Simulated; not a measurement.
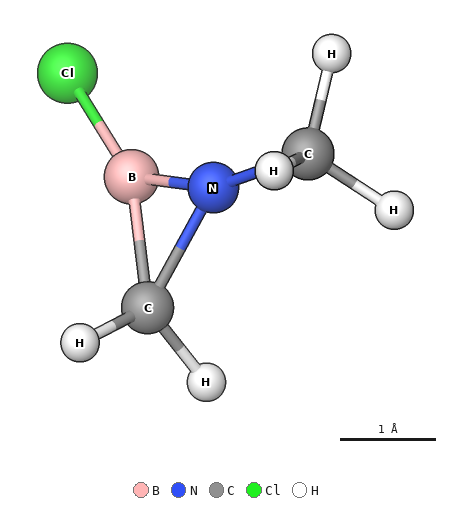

Figure 1. The input geometry (ball-and-stick view, seen at an oblique angle). Bond lengths as drawn: B–C 1.55 Å, B–Cl 1.73 Å, B–N 1.34 Å, C–H 1.09 Å and C–N 1.42 to 1.48 Å.

## Geometry relaxation, with input and output: C$_{2}$H$_{5}$BClN

C$_{2}$H$_{5}$BClN, computed with RKS PBE0-D4/def2-TZVP.

Figures and captions count atoms from 1; the log counts them from 0 in places.

The input:
```yaml
crystal:
  periodic: [false, false, false]
  atoms:
    - {symbol: B, position_ang: [-0.167165, 1.218846, -0.886590]}
    - {symbol: N, position_ang: [-0.088903, 0.480286, 0.228146]}
    - {symbol: C, position_ang: [-0.490332, -0.182750, 1.420091]}
    - {symbol: C, position_ang: [1.216040, 0.688321, -0.439093]}
    - {symbol: Cl, position_ang: [-1.238481, 2.086709, -1.930011]}
    - {symbol: H, position_ang: [0.017419, 0.243101, 2.291715]}
    - {symbol: H, position_ang: [-1.567700, -0.075398, 1.555412]}
    - {symbol: H, position_ang: [-0.247170, -1.249297, 1.373266]}
    - {symbol: H, position_ang: [1.670257, -0.195649, -0.889998]}
    - {symbol: H, position_ang: [1.929445, 1.322408, 0.090374]}
basis:
  gaussian: {orbitals: def2-TZVP}
hamiltonian: {xc: pbe0, dispersion: d4}
relax: {f_tol: 0.005, max_steps: 200}
```

Run on 8 threads of Intel Xeon, 54 GiB of memory available, shared host.

Launched with:
```bash
dft run in.yaml --threads 8 --pin off --events-out ev --progress --plain --max-ram 19148MiB
```

Log:
```
Functional definition: PBE0
  name "PBE0"
  cite "Adamo & Barone, J. Chem. Phys. 110, 6158 (1999) doi:10.1063/1.478522"
  cite "Perdew, Burke & Ernzerhof, Phys. Rev. Lett. 77, 3865 (1996) doi:10.1103/PhysRevLett.77.3865"
  parent pbe
  parameter a = 0.25
  parameter kappa = 0.804
  parameter beta = 0.06672455060314922
  exchange = (1 - a)*pbe_x(kappa = kappa, mu = beta*pi^2/3) + a*exact_x
  correlation = pbe_c(beta = beta)
1172 factors; their error is unknown
mean field evaluation 1: about -16828.6784 eV, gradient 6.2e1 eV
mean field evaluation 2: about -16815.7197 eV, gradient 9.5e1 eV
mean field evaluation 4: about -16837.3960 eV, gradient 5.5e0 eV
mean field evaluation 8: about -16837.4569 eV, gradient 3.0e-1 eV
mean field evaluation 16: about -16837.4894 eV, gradient 1.8e-4 eV
mean field -16837.48937884 eV, -618.7663218122 hartree, gradient 4.9e-5 eV, S^2 0.000000; 0 other end points of the search recorded, 0 dependent functions left out
the calculation of the forces begins
reference -16837.48941065 eV, -618.7663229812 hartree; 23, 23 occupied and 168, 168 virtual orbitals, 1172 factors
relax step   1: F+E_penalty+E_count = -16837.65313780 eV  Δ(F+E_penalty+E_count) = +0.000e0 eV  max|allowed force component| = 3.728e-2 eV/Å  Δτ_max = 0.0000 Å  (28 SCF iters, accepted)
these checks for a lower state are left out or cut short: starts, cluster_reference, orbital_swaps, neighbouring_geometries, increment
1172 factors; their error is unknown
mean field -16837.48942270 eV, -618.7663234241 hartree, gradient 1.5e-5 eV, S^2 0.000000; 0 other end points of the search recorded, 0 dependent functions left out
the calculation of the forces begins
reference -16837.48945451 eV, -618.7663245931 hartree; 23, 23 occupied and 168, 168 virtual orbitals, 1172 factors
relax step   2: F+E_penalty+E_count = -16837.65318258 eV  Δ(F+E_penalty+E_count) = -4.478e-5 eV  max|allowed force component| = 1.947e-2 eV/Å  Δτ_max = 0.0014 Å  (34 SCF iters, accepted)
these checks for a lower state are left out or cut short: starts, cluster_reference, orbital_swaps, neighbouring_geometries, increment
1172 factors; their error is unknown
mean field evaluation 32: about -16837.4895 eV, gradient 1.5e-5 eV
mean field -16837.48946580 eV, -618.7663250081 hartree, gradient 1.5e-5 eV, S^2 0.000000; 0 other end points of the search recorded, 0 dependent functions left out
the calculation of the forces begins
reference -16837.48949762 eV, -618.7663261771 hartree; 23, 23 occupied and 168, 168 virtual orbitals, 1172 factors
relax step   3: F+E_penalty+E_count = -16837.65322395 eV  Δ(F+E_penalty+E_count) = -4.137e-5 eV  max|allowed force component| = 1.427e-2 eV/Å  Δτ_max = 0.0027 Å  (33 SCF iters, accepted)
these checks for a lower state are left out or cut short: starts, cluster_reference, orbital_swaps, neighbouring_geometries, increment
1172 factors; their error is unknown
mean field -16837.48949887 eV, -618.7663262233 hartree, gradient 1.5e-5 eV, S^2 0.000000; 0 other end points of the search recorded, 0 dependent functions left out
the calculation of the forces begins
reference -16837.48953069 eV, -618.7663273924 hartree; 23, 23 occupied and 168, 168 virtual orbitals, 1172 factors
relax step   4: F+E_penalty+E_count = -16837.65325119 eV  Δ(F+E_penalty+E_count) = -2.723e-5 eV  max|allowed force component| = 1.672e-2 eV/Å  Δτ_max = 0.0030 Å  (33 SCF iters, accepted)
these checks for a lower state are left out or cut short: starts, cluster_reference, orbital_swaps, neighbouring_geometries, increment
1172 factors; their error is unknown
mean field -16837.48956389 eV, -618.7663286127 hartree, gradient 1.5e-5 eV, S^2 0.000000; 0 other end points of the search recorded, 0 dependent functions left out
the calculation of the forces begins
reference -16837.48959570 eV, -618.7663297817 hartree; 23, 23 occupied and 168, 168 virtual orbitals, 1172 factors
relax step   5: F+E_penalty+E_count = -16837.65331567 eV  Δ(F+E_penalty+E_count) = -6.448e-5 eV  max|allowed force component| = 1.500e-3 eV/Å  Δτ_max = 0.0085 Å  (32 SCF iters, accepted)
these checks for a lower state are left out or cut short: starts, cluster_reference, orbital_swaps, neighbouring_geometries, increment
1172 factors; their error is unknown
mean field -16837.48956511 eV, -618.7663286575 hartree, gradient 1.5e-5 eV, S^2 0.000000; 0 other end points of the search recorded, 0 dependent functions left out
the calculation of the forces begins
reference -16837.48959692 eV, -618.7663298266 hartree; 23, 23 occupied and 168, 168 virtual orbitals, 1172 factors
relax step   6: F+E_penalty+E_count = -16837.65331935 eV  Δ(F+E_penalty+E_count) = -3.685e-6 eV  max|allowed force component| = 5.186e-3 eV/Å  Δτ_max = 0.0059 Å  (33 SCF iters, accepted)
these checks for a lower state are left out or cut short: starts, cluster_reference, orbital_swaps, neighbouring_geometries, increment
1172 factors; their error is unknown
mean field -16837.48957019 eV, -618.7663288441 hartree, gradient 1.5e-5 eV, S^2 0.000000; 0 other end points of the search recorded, 0 dependent functions left out
the calculation of the forces begins
reference -16837.48960200 eV, -618.7663300131 hartree; 23, 23 occupied and 168, 168 virtual orbitals, 1172 factors
relax step   7: F+E_penalty+E_count = -16837.65332306 eV  Δ(F+E_penalty+E_count) = -3.710e-6 eV  max|allowed force component| = 2.565e-3 eV/Å  Δτ_max = 0.0011 Å  (34 SCF iters, accepted)
1172 factors; their error is unknown
mean field evaluation 64: about -16837.4896 eV, gradient 1.7e-4 eV
```

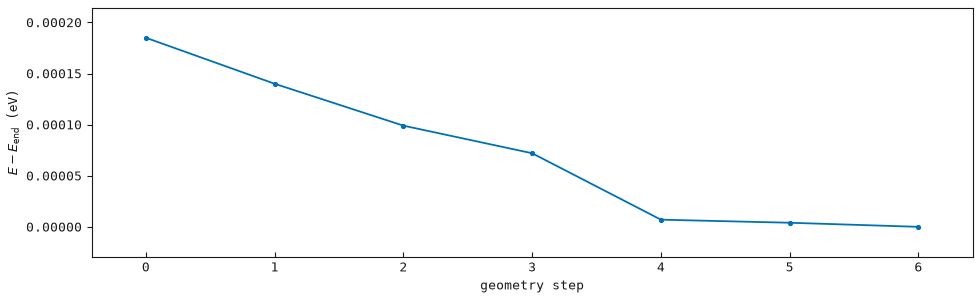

Figure 2. Progress of the relaxation, step by step (the first geometry is step 0 here and step 1 in the log).

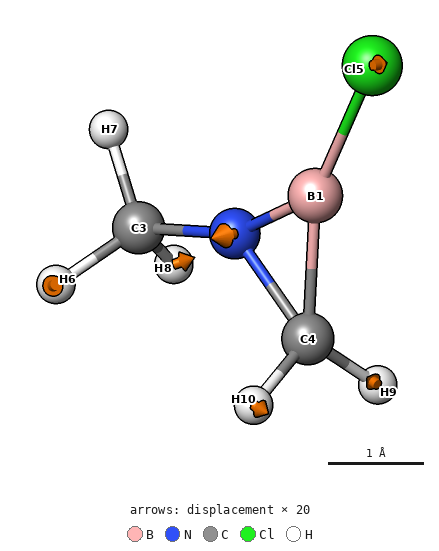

Figure 3. The starting structure with the displacements as orange arrows, magnified 20 times (ball-and-stick view, seen at a tilt). The two geometries are laid on each other by the best rigid fit. After 6 geometry steps the energy has fallen by next to nothing (0.0 eV). The largest force component goes from 0.037 to 0.0026 eV/Å. The largest move after the best rigid fit is that of N2, 0.019 Å. By element the largest moves are N 0.019 Å, H 0.014 Å, Cl 0.011 Å, C 0.003 Å, B 0.002 Å. (Atoms are counted from 1 in the order of the input.)

```
mean field -16837.48957019 eV, -618.7663288441 hartree, gradient 1.5e-5 eV, S^2 0.000000; 1 other end points of the search recorded, 0 dependent functions left out
the calculation of the forces begins
reference -16837.48960200 eV, -618.7663300131 hartree; 23, 23 occupied and 168, 168 virtual orbitals, 1172 factors
Total energy: -16837.65335488 eV, -618.7723478203 hartree
Atom 0 at    -0.167500     1.220300    -0.884601 Å, force    -0.000131     0.001748     0.002565 eV/Å
Atom 1 at    -0.085746     0.495645     0.238065 Å, force     0.000740    -0.000197    -0.001673 eV/Å
Atom 2 at    -0.490151    -0.181785     1.420469 Å, force     0.000029    -0.000935    -0.000778 eV/Å
Atom 3 at     1.216432     0.690493    -0.437546 Å, force    -0.000697    -0.000229    -0.000501 eV/Å
Atom 4 at    -1.240225     2.077472    -1.936357 Å, force    -0.000124    -0.000281    -0.000589 eV/Å
Atom 5 at     0.016090     0.231373     2.299106 Å, force     0.000099     0.000358    -0.000407 eV/Å
Atom 6 at    -1.567592    -0.074643     1.555279 Å, force     0.000133     0.000050    -0.000035 eV/Å
Atom 7 at    -0.248460    -1.248085     1.360583 Å, force    -0.000344    -0.000282     0.000962 eV/Å
Atom 8 at     1.664025    -0.199517    -0.883531 Å, force     0.000215    -0.000612     0.000900 eV/Å
Atom 9 at     1.936536     1.325324     0.081846 Å, force     0.000080     0.000379    -0.000444 eV/Å
Dipole moment:     0.044316    -0.238720     0.364071 e Å
```

Trajectory as extended XYZ (Å, eV, eV/Å), 7 frames, from step=1 to step=7:
```
10
Properties=species:S:1:pos:R:3:forces:R:3 step=1 energy=-16837.65314
B    -0.1672    1.2188   -0.8866   -0.0064  -0.0373   0.0342
N    -0.0889    0.4803    0.2281    0.0077   0.0353  -0.0171
C    -0.4903   -0.1827    1.4201    0.0019  -0.0029  -0.0226
C     1.2160    0.6883   -0.4391   -0.0092  -0.0084   0.0068
Cl   -1.2385    2.0867   -1.9300   -0.0056   0.0109  -0.0096
H     0.0174    0.2431    2.2917   -0.0003  -0.0011   0.0047
H    -1.5677   -0.0754    1.5554    0.0010   0.0000   0.0007
H    -0.2472   -1.2493    1.3733   -0.0004   0.0002   0.0044
H     1.6703   -0.1956   -0.8900    0.0043   0.0022   0.0000
H     1.9294    1.3224    0.0904    0.0071   0.0010  -0.0014
10
Properties=species:S:1:pos:R:3:forces:R:3 step=2 energy=-16837.65318
B    -0.1674    1.2185   -0.8862   -0.0046  -0.0195   0.0123
N    -0.0888    0.4808    0.2285    0.0117   0.0193   0.0003
C    -0.4903   -0.1827    1.4199   -0.0011  -0.0033  -0.0122
C     1.2160    0.6880   -0.4390   -0.0059  -0.0020   0.0009
Cl   -1.2384    2.0874   -1.9297   -0.0032   0.0064  -0.0059
H     0.0162    0.2435    2.2922   -0.0001  -0.0003   0.0020
H    -1.5678   -0.0763    1.5546   -0.0001  -0.0001   0.0006
H    -0.2462   -1.2490    1.3738    0.0001   0.0002   0.0009
H     1.6701   -0.1960   -0.8901    0.0010  -0.0001   0.0010
H     1.9301    1.3223    0.0893    0.0021  -0.0005   0.0001
10
Properties=species:S:1:pos:R:3:forces:R:3 step=3 energy=-16837.65322
B    -0.1680    1.2185   -0.8857   -0.0028   0.0027  -0.0129
N    -0.0883    0.4827    0.2296    0.0049   0.0048   0.0143
C    -0.4901   -0.1824    1.4198   -0.0039  -0.0047   0.0030
C     1.2158    0.6876   -0.4393    0.0027   0.0012  -0.0002
Cl   -1.2385    2.0884   -1.9295    0.0023  -0.0023   0.0020
H     0.0138    0.2441    2.2935   -0.0001  -0.0002  -0.0014
H    -1.5681   -0.0784    1.5529   -0.0002   0.0000  -0.0002
H    -0.2436   -1.2482    1.3737    0.0003  -0.0002  -0.0022
H     1.6689   -0.1974   -0.8892   -0.0013  -0.0010  -0.0015
H     1.9314    1.3217    0.0876   -0.0021  -0.0003  -0.0009
10
Properties=species:S:1:pos:R:3:forces:R:3 step=4 energy=-16837.65325
B    -0.1680    1.2190   -0.8850   -0.0001   0.0063  -0.0167
N    -0.0876    0.4850    0.2314    0.0021   0.0014   0.0140
C    -0.4902   -0.1822    1.4200   -0.0022  -0.0049   0.0066
C     1.2158    0.6875   -0.4392    0.0038   0.0050  -0.0038
Cl   -1.2383    2.0879   -1.9300    0.0026  -0.0042   0.0042
H     0.0119    0.2435    2.2952   -0.0002  -0.0005  -0.0023
H    -1.5685   -0.0799    1.5520    0.0001   0.0005  -0.0007
H    -0.2422   -1.2476    1.3727   -0.0001  -0.0001  -0.0023
H     1.6675   -0.1983   -0.8892   -0.0025  -0.0018   0.0003
H     1.9330    1.3216    0.0855   -0.0035  -0.0017   0.0007
10
Properties=species:S:1:pos:R:3:forces:R:3 step=5 energy=-16837.65332
B    -0.1676    1.2202   -0.8847   -0.0005   0.0006   0.0015
N    -0.0863    0.4922    0.2358   -0.0004   0.0000  -0.0002
C    -0.4901   -0.1819    1.4204   -0.0003   0.0002  -0.0004
C     1.2162    0.6892   -0.4384    0.0010  -0.0004   0.0003
Cl   -1.2395    2.0818   -1.9337    0.0002  -0.0009  -0.0003
H     0.0135    0.2368    2.2980    0.0000  -0.0007   0.0002
H    -1.5681   -0.0778    1.5533    0.0001   0.0003   0.0002
H    -0.2448   -1.2476    1.3655    0.0000   0.0004  -0.0009
H     1.6646   -0.1996   -0.8858   -0.0003   0.0000   0.0007
H     1.9355    1.3233    0.0830    0.0003   0.0005  -0.0011
10
Properties=species:S:1:pos:R:3:forces:R:3 step=6 energy=-16837.65332
B    -0.1673    1.2212   -0.8840   -0.0018  -0.0048  -0.0052
N    -0.0857    0.4958    0.2382    0.0029   0.0038   0.0033
C    -0.4902   -0.1818    1.4204   -0.0003  -0.0003   0.0010
C     1.2164    0.6904   -0.4375   -0.0004   0.0005  -0.0012
Cl   -1.2403    2.0772   -1.9365    0.0005   0.0015   0.0009
H     0.0157    0.2315    2.2992   -0.0002   0.0000  -0.0008
H    -1.5677   -0.0751    1.5549    0.0001  -0.0002   0.0001
H    -0.2480   -1.2480    1.3606   -0.0004  -0.0005   0.0006
H     1.6636   -0.2000   -0.8832    0.0003   0.0013  -0.0016
H     1.9370    1.3253    0.0812   -0.0007  -0.0013   0.0029
10
Properties=species:S:1:pos:R:3:forces:R:3 step=7 energy=-16837.65332
B    -0.1675    1.2203   -0.8846   -0.0001   0.0017   0.0026
N    -0.0857    0.4956    0.2381    0.0007  -0.0002  -0.0017
C    -0.4902   -0.1818    1.4205    0.0000  -0.0009  -0.0008
C     1.2164    0.6905   -0.4375   -0.0007  -0.0002  -0.0005
Cl   -1.2402    2.0775   -1.9364   -0.0001  -0.0003  -0.0006
H     0.0161    0.2314    2.2991    0.0001   0.0004  -0.0004
H    -1.5676   -0.0746    1.5553    0.0001   0.0001   0.0000
H    -0.2485   -1.2481    1.3606   -0.0003  -0.0003   0.0010
H     1.6640   -0.1995   -0.8835    0.0002  -0.0006   0.0009
H     1.9365    1.3253    0.0818    0.0001   0.0004  -0.0004
```

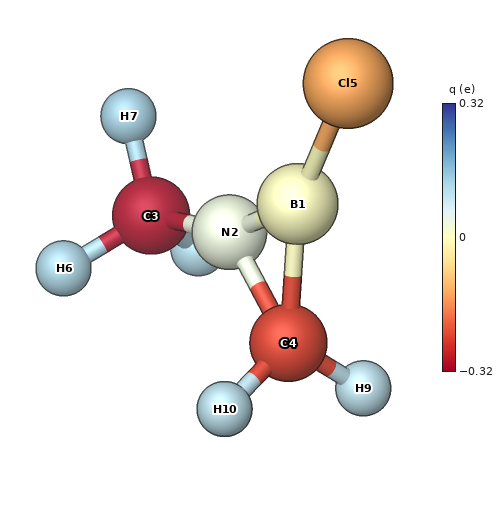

Figure 4. Mulliken charges, as the colour of each atom (ball-and-stick view, seen at a tilt; atoms are numbered from 1 in the order of the input; Mulliken charges depend strongly on the basis). By element: B 0.00, N +0.04, C −0.30 to −0.24, Cl −0.13 and H +0.11 to +0.14 e.

Summary:

```json
{"quantity": "outcome", "value": "converged"}
{"quantity": "total energy", "value": "−16837.6534 eV"}
{"quantity": "mean-field energy", "value": "−16837.4896 eV"}
{"quantity": "dispersion energy", "value": "−0.1638 eV"}
{"quantity": "SCF solution under orbital rotations", "value": "stable"}
{"quantity": "largest force (length of the vector) at the end", "value": "0.003 eV/Å"}
{"quantity": "dipole moment", "value": "2.10 D"}
{"quantity": "wall time", "value": "14 s (CPU time 86 s)"}
{"quantity": "peak memory", "value": "0.52 GiB"}
```
